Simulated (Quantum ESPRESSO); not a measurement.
# Cl K ELNES/XANES of AgCl (Cmcm) from DFT, part 2 of 3

Aim: the near-edge shape at the Cl K edge of AgCl (Cmcm), and what the core hole does to it.

Quantum ESPRESSO 7.5; X-ray absorption near-edge structure, plane-wave PAW PBEsol, one-electron final states by a Lanczos continued fraction.

So far. Step 2 (Ground state of the crystal): The mesh shows no gap, so the system is treated as a metal and the core electron is put at the Fermi level (neutral cell). Step 3 (Spectrum without a core hole, Cl atom 3): Main maxima below 24 eV (height): 2.7 eV (1.54), 8.4 eV (2.47), 12.7 eV (0.70), 18.7 eV (1.41) and 21.9 eV (1.20). A K edge sees empty p states on the absorber.

### Step 6. The atom with a core hole

Level of this step: all-electron atom with a core hole and its PAW potential, PBEsol, scalar-relativistic (Quantum ESPRESSO).

The frozen core must hold the hole, so the absorber gets a data set of its own.

Input file Cl.pbesol-nl-kjpaw-1sch.ld1.in:

```
&input
   title='Cl', zed=17., rel=1, iswitch=3, dft='PBESOL',
   config='1s1 2s2 2p6 3s2 3p6 3d-1'
/
&inputp
   file_pseudopw='Cl.pbesol-nl-kjpaw-1sch.UPF', author='',
   lpaw=.true.,
   pseudotype=3,
   lloc=2,
   which_augfun='PSQ',
   rmatch_augfun_nc=.true.,
   nlcc=.true.,
   new_core_ps=.true.,
   rcore=1.3,
   tm=.true.,
   zval=8,
   lgipaw_reconstruction=.true., use_paw_as_gipaw=.true.
/
5
3S  1  0  2.00  0.00  1.20  1.30  0.0
3S  1  0  0.00  6.20  1.20  1.30  0.0
3P  2  1  6.00  0.00  1.30  1.60  0.0
3P  2  1  0.00  3.20  1.30  1.60  0.0
3D  3  2  0.00  1.50  1.10  1.10  0.0
```

Run with:

```sh
> ld1.x < Cl.pbesol-nl-kjpaw-1sch.ld1.in > Cl.pbesol-nl-kjpaw-1sch.ld1.out
```

The log of the run:

```text
     [... banner and references ...]
PAW data will be used for GIPAW calculation
     --------------------------- All-electron run ----------------------------

     Cl
     scalar relativistic calculation

     atomic number is 17.00
     dft =PBESOL   lsd =0 sic =0 latt =0  beta=0.20 tr2=1.0E-14
     Exchange-correlation= PBESOL
                           (   1   4  10   8   0   0   0)
     mesh =1157 r(mesh) = 101.16842 a.u. xmin = -7.00 dx = 0.01250
     1 Ry =  13.60569312 eV, c = 137.03599908

     n l     nl                  e(Ry)          e(Ha)          e(eV)
     1 0     1S 1( 1.00)      -214.8373      -107.4187     -2923.0108
     2 0     2S 1( 2.00)       -20.9697       -10.4849      -285.3075
     2 1     2P 1( 6.00)       -16.9048        -8.4524      -230.0013
[...]
final scf error:  9.9E-15 reached in  22 iterations

     Etot =    -713.803486 Ry,    -356.901743 Ha,   -9711.791180 eV

     Ekin =     716.045379 Ry,     358.022689 Ha,    9742.293683 eV
     Encl =   -1745.460938 Ry,    -872.730469 Ha,  -23748.205875 eV
     Eh   =     361.818087 Ry,     180.909044 Ha,    4922.785864 eV
     Exc  =     -46.206014 Ry,     -23.103007 Ha,    -628.664852 eV

     normalization and overlap integrals

     s(1S/1S) =  1.000000  <r> =   0.0895  <r2> =    0.0107  r(max) =   0.0588
     s(1S/2S) = -0.001304
     s(1S/3S) = -0.000421
     s(2S/2S) =  1.000000  <r> =   0.4246  <r2> =    0.2139  r(max) =   0.3471
     s(2S/3S) = -0.000230
     s(2P/2P) =  1.000000  <r> =   0.3785  <r2> =    0.1778  r(max) =   0.2842
     s(2P/3P) = -0.000171
     s(3S/3S) =  1.000000  <r> =   1.4369  <r2> =    2.4055  r(max) =   1.1964
     s(3P/3P) =  1.000000  <r> =   1.6603  <r2> =    3.3259  r(max) =   1.2895

[...]
final scf error:  9.9E-15 reached in  22 iterations

     Etot =    -713.803486 Ry,    -356.901743 Ha,   -9711.791180 eV

     Ekin =     716.045379 Ry,     358.022689 Ha,    9742.293683 eV
     Encl =   -1745.460938 Ry,    -872.730469 Ha,  -23748.205875 eV
     Eh   =     361.818087 Ry,     180.909044 Ha,    4922.785864 eV
     Exc  =     -46.206014 Ry,     -23.103007 Ha,    -628.664852 eV

     normalization and overlap integrals

     s(1S/1S) =  1.000000  <r> =   0.0895  <r2> =    0.0107  r(max) =   0.0588
     s(1S/2S) = -0.001304
     s(1S/3S) = -0.000421
     s(2S/2S) =  1.000000  <r> =   0.4246  <r2> =    0.2139  r(max) =   0.3471
     s(2S/3S) = -0.000230
     s(2P/2P) =  1.000000  <r> =   0.3785  <r2> =    0.1778  r(max) =   0.2842
     s(2P/3P) = -0.000171
     s(3S/3S) =  1.000000  <r> =   1.4369  <r2> =    2.4055  r(max) =   1.1964
     s(3P/3P) =  1.000000  <r> =   1.6603  <r2> =    3.3259  r(max) =   1.2895

     ------------------------ End of All-electron run ------------------------

     ---------------------- Testing the pseudopotential ----------------------

     Cl
     scalar relativistic calculation

     atomic number is 17.00   valence charge is  8.00
     dft = SLA  PW   PSX  PSC   lsd =0 sic =0 latt =0  beta=0.20 tr2=1.0E-14
     mesh =1157 r(mesh) = 101.16842 xmin = -7.00 dx = 0.01250

     n l     nl             e AE (Ry)        e PS (Ry)    De AE-PS (Ry)
     1 0     3S   1( 2.00)       -1.69873       -1.69875        0.00002
     2 1     3P   1( 6.00)       -0.76032       -0.76033        0.00001

     eps = 7.9E-15  iter =  6

     Etot =    -713.803486 Ry,    -356.901743 Ha,   -9711.791180 eV
     Etotps =   -79.532717 Ry,     -39.766359 Ha,   -1082.097743 eV

     Ekin =      52.332043 Ry,      26.166022 Ha,     712.013720 eV
     Encl =    -121.946996 Ry,     -60.973498 Ha,   -1659.173402 eV
     Ehrt =      36.288244 Ry,      18.144122 Ha,     493.726706 eV
     Ecxc =     -46.206008 Ry,     -23.103004 Ha,    -628.664767 eV
     (Ecc =      -0.394436 Ry,      -0.197218 Ha,      -5.366578 eV)

     ---------------------- End of pseudopotential test ----------------------
```

Wall time 0.79 s (1 MPI rank of Intel Xeon Platinum 8488C (Sapphire Rapids), shared host); peak memory 0.13 GiB.

Removing the core electron and adding it to the valence shell costs the free atom 2825.6 eV.

### Step 7. Supercell with XCH, Cl atom 3

The holes are 5.4 Å apart. The excited electron is kept in the cell, where it fills the lowest empty states and screens the hole.

Input file scf.in:

```
&control
   calculation='scf', prefix='x', pseudo_dir='../pp', outdir='tmp', tprnfor=.true.
/
&system
   ibrav=0, nat=8, ntyp=3, nbnd=45
   ecutwfc=51, ecutrho=290
   occupations='smearing', smearing='mv', degauss=0.015
/
&electrons
   conv_thr=8.0e-08, electron_maxstep=120
   mixing_beta=0.5
/
ATOMIC_SPECIES
Ag 1.0 Ag.pbesol-n-kjpaw.UPF
Cl0 1.0 Cl.pbesol-nl-kjpaw-1sch.UPF
Cl 1.0 Cl.pbesol-nl-kjpaw.UPF
CELL_PARAMETERS angstrom
  3.74181941 0.00000000 3.92403735
  -3.74181941 0.00000000 3.92403735
  1.87090970 -5.55659524 0.00000000
ATOMIC_POSITIONS crystal
Ag   0.32327770 0.92672230 0.20688920
Ag   0.82327770 0.42672230 0.20688920
Ag   0.67672230 0.07327770 0.79311080
Ag   0.17672230 0.57327770 0.79311080
Cl0  0.80772436 0.94227564 0.26910254
Cl   0.30772437 0.44227564 0.26910254
Cl   0.19227564 0.05772436 0.73089746
Cl   0.69227564 0.55772436 0.73089746
K_POINTS automatic
5 5 5 0 0 0
```

Run with:

```sh
> OMP_NUM_THREADS=1 mpirun --oversubscribe --bind-to none -np 4 pw.x -nk 4 -in scf.in > scf.out
```

The log of the run:

```text
     [... banner and references ...]
[banner, memory and clock lines left out]
using ibrav=0 with symmetry is DISCOURAGED, use correct ibrav instead

     G-vector sticks info

     bravais-lattice index     =            0
     lattice parameter (alat)  =      10.2463  a.u.
     unit-cell volume          =    1101.1623 (a.u.)^3
     number of atoms/cell      =            8
     number of atomic types    =            3
     number of electrons       =        73.00
     number of Kohn-Sham states=           45
     kinetic-energy cutoff     =      51.0000  Ry
     charge density cutoff     =     290.0000  Ry
     scf convergence threshold =      8.0E-08
     mixing beta               =       0.5000
     number of iterations used =            8  plain     mixing
     Exchange-correlation= SLA  PW   PSX  PSC
                           (   1   4  10   8   0   0   0)

     celldm(1)=  10.246304  celldm(2)=   0.000000  celldm(3)=   0.000000
     celldm(4)=   0.000000  celldm(5)=   0.000000  celldm(6)=   0.000000

     crystal axes: (cart. coord. in units of alat)
               a(1) = (   0.690104   0.000000   0.723710 )
               a(2) = (  -0.690104   0.000000   0.723710 )
               a(3) = (   0.345052  -1.024803   0.000000 )

     reciprocal axes: (cart. coord. in units 2 pi/alat)
               b(1) = (  0.724529  0.243949  0.690884 )
               b(2) = ( -0.724529 -0.243949  0.690884 )
               b(3) = (  0.000000 -0.975797  0.000000 )

     PseudoPot. #1 for Ag:     Pseudo is Projector augmented-wave + core cor, Zval = 11.0

     PseudoPot. #2 for Cl:     Pseudo is Projector augmented-wave + core cor, Zval =  8.0

[...]
iteration #  8     ecut=    51.00 Ry     beta= 0.50
     Davidson diagonalization with overlap
     ethr =  1.09E-09,  avg # of iterations =  2.0

     End of self-consistent calculation

          k = 0.0000 0.0000 0.0000 (  6739 PWs)   bands (ev):

   -12.6307  -7.9974  -7.5522  -7.5036  -0.2339  -0.1965  -0.0698   2.7137
     2.7173   2.9712   3.2368   3.4113   3.4754   3.6161   3.8170   3.8970
     3.9306   4.0174   4.0754   4.1125   4.2334   4.3030   4.4511   4.4625
     4.4920   4.5116   4.6588   4.7150   4.7528   4.8274   4.9050   4.9453
     5.1997   5.3551   5.3720   5.4422   6.9294   9.4136   9.4672   9.7740
    13.5923  14.0261  14.0846  14.8762  14.9202

     [... bands of 38 further k-points ...]

     the Fermi energy is     9.1365 ev

!    total energy              =   -1714.16746894 Ry
     total all-electron energy =    -45987.598977 Ry
     estimated scf accuracy    <       0.00000004 Ry
     smearing contrib. (-TS)   =      -0.00074359 Ry
     internal energy E=F+TS    =   -1714.16672535 Ry

     The total energy is F=E-TS. E is the sum of the following terms:
     one-electron contribution =     -45.78945770 Ry
     hartree contribution      =      95.89277318 Ry
     xc contribution           =    -116.83952154 Ry
     ewald contribution        =    -375.22750154 Ry
     one-center paw contrib.   =   -1272.20301775 Ry

     convergence has been achieved in   8 iterations

     Forces acting on atoms (cartesian axes, Ry/au):

     atom    1 type  1   force =    -0.00012362    0.01178345   -0.00013002
     atom    2 type  1   force =    -0.00012362    0.01178345    0.00013002
     atom    3 type  1   force =    -0.00368475   -0.02105793   -0.00000000
[...]
atom    7 type  3   force =     0.00032670    0.00949055   -0.00288327
     atom    8 type  3   force =     0.00032670    0.00949055    0.00288327

     Total force =     0.035311     Total SCF correction =     0.000327

     XML data file, charge density, pseudopotentials, collected wavefunctions
```

It took 50 s on 4 MPI ranks; peak memory 0.25 GiB.

Energy with the hole: -625693.159 eV, cores included.

### Step 8. Spectrum with XCH, Cl atom 3

The Lanczos recursion gives the spectrum without computing empty bands; each polarisation needs a run of its own on the full k mesh. xe0 is set between filled and empty states, and states below it are cut, here at the Fermi level, which holds the excited electron. The file of filecore holds the core orbital, taken from the hole-free data set.

Input file xspectra.in:

```
&input_xspectra
   calculation='xanes_dipole', edge='K'
   prefix='x', outdir='tmp', xiabs=2, xe0=9.1365
   xonly_plot=.false., x_save_file='xanes.sav'
   xniter=3000, xcheck_conv=20, xerror=0.005
   xcoordcrys=.false., xepsilon(1)=1, xepsilon(2)=0, xepsilon(3)=0
/
&plot
   xnepoint=413, xemin=-10, xemax=45, terminator=.true., cut_occ_states=.true.
   xgamma=0.4
/
&pseudos
   filecore='../Cl.wfc'
/
&cut_occ
   cut_desmooth=0.1, cut_stepl=0.05, cut_stepu=0.05, cut_ierror=1e-5
/
6 6 6 0 0 0
```

xspectra_1.in, as its differences from xspectra.in of step 8:

```diff
@@ -5,3 +5,3 @@
    xniter=3000, xcheck_conv=20, xerror=0.005
-   xcoordcrys=.false., xepsilon(1)=1, xepsilon(2)=0, xepsilon(3)=0
+   xcoordcrys=.false., xepsilon(1)=0, xepsilon(2)=1, xepsilon(3)=0
 /
```

xspectra_2.in, as its differences from xspectra_1.in of step 8:

```diff
@@ -5,3 +5,3 @@
    xniter=3000, xcheck_conv=20, xerror=0.005
-   xcoordcrys=.false., xepsilon(1)=0, xepsilon(2)=1, xepsilon(3)=0
+   xcoordcrys=.false., xepsilon(1)=0, xepsilon(2)=0, xepsilon(3)=1
 /
```

Run with:

```sh
> OMP_NUM_THREADS=1 mpirun --oversubscribe --bind-to none -np 4 xspectra.x -nk 4 -in xspectra.in > xspectra.out
```

The log of the run:

```text
     [... banner and references ...]
Reading input_file

     calculation: xanes_dipole

     xepsilon  [cartesian coordinates]:   1.000000   0.000000   0.000000

     xonly_plot: FALSE
        => complete calculation: Lanczos + spectrum plot

     filecore (core-wavefunction file): ../Cl.wfc

     main plot parameters:
        cut_occ_states: TRUE
        gamma_mode:  constant
        -> using xgamma [eV]:  0.40
        xemin [eV]: -10.00
        xemax [eV]:  45.00
        xnepoint:  413
        xe0 [eV]:   9.136500 (energy zero read in input file)

     WARNING: variable ef_r is obsolete

                      Reading SCF save directory: x.save

     tmp/x.save/

     Exchange-correlation= PBESOL
                           (   1   4  10   8   0   0   0)

     G-vector sticks info

                           Getting the Fermi energy

     From SCF save directory:
        ehomo [eV]:    9.4843 (highest occupied level)
        elumo [eV]:    9.5256 (lowest occupied level)
        ef    [eV]:    9.4843

     -> ef (in eV) will be written in x_save_file

                           Energy zero of the spectrum

     -> ef will NOT be used as energy zero of the spectrum
       (because xe0 read in input file)

     G-vector sticks info

     bravais-lattice index     =            0
     lattice parameter (alat)  =      10.2463  a.u.
     unit-cell volume          =    1101.1623 (a.u.)^3
     number of atoms/cell      =            8
     number of atomic types    =            3
     number of electrons       =        73.00
     number of Kohn-Sham states=           45
     kinetic-energy cutoff     =      51.0000  Ry
     charge density cutoff     =     290.0000  Ry
     Exchange-correlation= PBESOL
                           (   1   4  10   8   0   0   0)

     celldm(1)=  10.246304  celldm(2)=   0.000000  celldm(3)=   0.000000
     celldm(4)=   0.000000  celldm(5)=   0.000000  celldm(6)=   0.000000

     crystal axes: (cart. coord. in units of alat)
               a(1) = (   0.690104   0.000000   0.723710 )
               a(2) = (  -0.690104   0.000000   0.723710 )
               a(3) = (   0.345052  -1.024803   0.000000 )

     reciprocal axes: (cart. coord. in units 2 pi/alat)
               b(1) = (  0.724529  0.243949  0.690884 )
               b(2) = ( -0.724529 -0.243949  0.690884 )
               b(3) = (  0.000000 -0.975797  0.000000 )

     PseudoPot. #1 for Ag:     Pseudo is Projector augmented-wave + core cor, Zval = 11.0

     PseudoPot. #2 for Cl:     Pseudo is Projector augmented-wave + core cor, Zval =  8.0

     PseudoPot. #3 for Cl:     Pseudo is Projector augmented-wave + core cor, Zval =  7.0

     atomic species   valence    mass     pseudopotential
     Ag               11.00     1.00000     Ag( 1.00)
     Cl0               8.00     1.00000     Cl( 1.00)
     Cl                7.00     1.00000     Cl( 1.00)

      2 Sym. Ops. (no inversion) found

   Cartesian axes

     site n.     atom                  positions (alat units)
         1        Ag     tau(   1) = (  -0.3450519  -0.2120207   0.9046379  )
         2        Ag     tau(   2) = (   0.3450519  -0.2120207   0.9046379  )
         3        Ag     tau(   3) = (   0.6901039  -0.8127824   0.5427827  )
         4        Ag     tau(   4) = (  -0.0000000  -0.8127824   0.5427827  )
         5        Cl0    tau(   5) = (  -0.0000000  -0.2757771   1.2664931  )
         6        Cl     tau(   6) = (  -0.0000000  -0.2757771   0.5427828  )
         7        Cl     tau(   7) = (   0.3450519  -0.7490259   0.1809276  )
         8        Cl     tau(   8) = (   0.3450519  -0.7490259   0.9046379  )

     number of k points=   216  Marzari-Vanderbilt smearing, width (Ry)=  0.0150

     Number of k-points >= 100: set verbosity='high' to print them.

     Dense  grid:    91799 G-vectors     FFT dimensions: (  60,  60,  64)

     Smooth grid:    54163 G-vectors     FFT dimensions: (  48,  48,  54)

     The potential is recalculated from file :
     tmp/x.save/charge-density

     Starting wfcs are   52 atomic wfcs
     Checking if some PAW data can be deallocated...

               Reading core wavefunction file for the absorbing atom

     ../Cl.wfc successfully read

                              Attributing the PAW radii
                     for the absorbing atom [units: Bohr radius]

        PAW proj 1: r_paw(l= 0)= 1.95  (1.5*r_cut)
        PAW proj 2: r_paw(l= 0)= 1.95  (1.5*r_cut)
        PAW proj 3: r_paw(l= 1)= 2.40  (1.5*r_cut)
        PAW proj 4: r_paw(l= 1)= 2.40  (1.5*r_cut)

        NB: The calculation will not necessary use all these r_paw values.
            - For a edge in the electric-dipole approximation,
              only the r_paw(l=1) values are used.
            - For a K edge in the electric-quadrupole approximation,
              only the r_paw(l=2) values are used.

            - For a L2 or L3 edge in the electric-quadrupole approximation,

              all projectors (s, p and d) are used.

                          Starting XANES calculation
                     in the electric dipole approximation

     Method of calculation based on the Lanczos recursion algorithm
        - STEP 1: Construction of a kpoint-dependent Lanczos basis,
          in which the Hamiltonian is tridiagonal (each 'iter'
          corresponds to the calculation of one more Lanczos vector)
        - STEP 2: Calculation of the cross-section as a continued fraction
          averaged over the k-points.

     ... Begin STEP 1 ...

        Radial transition matrix element(s) used in the calculation of the
        initial vector of the Lanczos basis (|tilde{phi}_abs> normalized)
        | For PAW proj. (l=1) #1: radial matrix element =   0.019000694
        | For PAW proj. (l=1) #2: radial matrix element =   0.026159025

NB: the    54 k-point are not all listed below because npool=  4
        |-------------------------------------------------------------
        ! k-point #     1:  ( 0.0000,  0.0000,  0.0000),  0.0093,   1
        |-------------------------------------------------------------
 okvan= T
        |   Norm of the initial Lanczos vector: 0.17897444E-01
        |   Estimated error at iter     20:   1.00597878
        |   Estimated error at iter     40:   0.10799321
        |   Estimated error at iter     60:   0.15584825
        |   Estimated error at iter     80:   0.12851287
        |   Estimated error at iter    100:   0.08896950
[...]
!   => CONVERGED at iter    340 with error=  0.00244270
        |-------------------------------------------------------------
        ! k-point #     2:  ( 0.0000, -0.1626,  0.0000),  0.0093,   1
        |-------------------------------------------------------------
 okvan= T
        |   Norm of the initial Lanczos vector: 0.17899579E-01
[...]
!   => CONVERGED at iter    400 with error=  0.00125589
        |-------------------------------------------------------------
     [... 51 further k-points ...]
        ! k-point #    54:  (-0.1208, -0.8538,  0.3454),  0.0093,   1
        |-------------------------------------------------------------
 okvan= T
        |   Norm of the initial Lanczos vector: 0.17898491E-01
[...]
|   Estimated error at iter    300:   0.01023676
        |   Estimated error at iter    320:   0.01751853
        |   Estimated error at iter    340:   0.01015099
        !   => CONVERGED at iter    360 with error=  0.00352999

     Results of STEP 1 successfully written in x_save_file
     x_save_file name:
     ->  xanes.sav
     x_save_file version:  2

     ... End STEP 1 ...

     ... Begin STEP 2 ...

     The spectrum is calculated using the following parameters:
        xe0 [eV]:    9.1365
        the occupied states are elimintate from the spectrum
        xemin [eV]: -10.00
        xemax [eV]:  45.00
        xnepoint:  413
        constant broadening parameter [eV]:    0.400
        Core level energy [eV]:  -2822.
         (from electron binding energy of neutral atoms in X-ray data booklet)

     Cross-section successfully written in xanes.dat

     ... End STEP 2 ...

                                END JOB XSpectra
```

Elapsed: 4.9 min, on 4 MPI ranks; peak memory 0.15 GiB.

The Cl K spectrum, Cl atom 3, excited-electron core hole (neutral cell) (energy from the energy zero of the input (xe0, at the border of filled and empty states); intensity scaled to a mean of 1 over the first 20 eV; the points at xe0, where the cut of filled states can leave a spike, are interpolated; polarised curves are means over the symmetry-equivalent atoms):

```csv
E (eV),isotropic,ε ∥ x,ε ∥ y,ε ∥ z
-2.0,0.07,0.08,0.05,0.07
-0.5,0.23,0.34,0.14,0.22
1.0,0.81,0.97,0.60,0.85
2.5,0.70,0.52,0.61,0.98
4.0,1.34,1.17,1.47,1.36
5.5,2.07,2.30,1.29,2.61
7.0,0.81,0.94,0.88,0.60
8.5,0.43,0.44,0.52,0.34
10.0,0.51,0.57,0.55,0.41
11.5,0.62,0.47,0.72,0.68
13.0,0.67,0.59,0.69,0.73
14.5,1.10,1.11,1.01,1.20
16.0,1.44,1.53,1.64,1.16
17.5,1.26,1.20,1.48,1.10
19.0,1.20,1.09,1.34,1.15
20.5,1.17,1.17,1.29,1.04
22.0,1.03,1.09,1.00,1.01
23.5,1.07,1.03,0.96,1.23
25.0,1.28,1.23,1.02,1.58
26.5,1.57,1.87,1.08,1.75
28.0,1.18,1.32,1.00,1.21
29.5,1.08,1.06,1.17,1.01
31.0,1.09,1.04,1.08,1.14
```

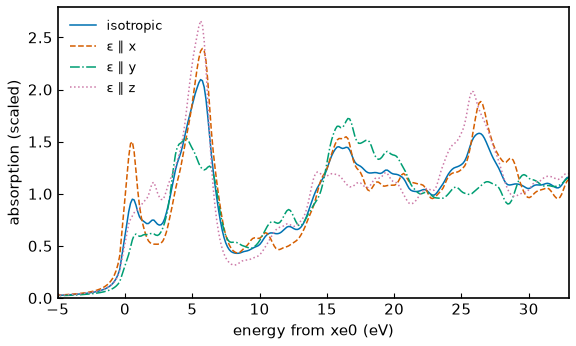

The Cl K edge, Cl atom 3, excited-electron core hole (neutral cell): main maxima at 5.6, 15.9 and 19.4 eV.

Main maxima below 24 eV (height): 0.5 eV (0.95), 5.6 eV (2.10), 15.9 eV (1.45) and 19.4 eV (1.23). 

The total-energy difference is 2831.28 eV. One term is added: -17.92 eV, since the hole is spin-paired here and a spin-polarised one costs that much less in the free atom (computed apart). The photon energy is then 2813.36 eV. The functional leaves an error in such absolute values: in the free atom PBEsol prices this hole 4.7 eV below PBE (computed apart), and PBE is itself good to a few eV.

(Continued in part 3 of 3.)

[Banner, clock and machine lines of the logs are left out without a mark of their own.]

[Logs are printed without paths, hosts, clocks, repeated set-up lines and the standing remarks that a program may print on its own settings, such as how far it seeks lower states.]

[Hosts, paths, dates, database ids (printed as entryN), source tags and the programs' standing remarks are cut or masked in the printed files.]

[Lists of maxima count a maximum above −3 eV only where it reaches 4 % of the highest in the window and stands out from its surroundings by 2 % of it (1.5 % where it reaches 55 %); shoulders and weaker maxima are passed over, and of the rest the first, up to two pre-edge ones and the few strongest are named.]
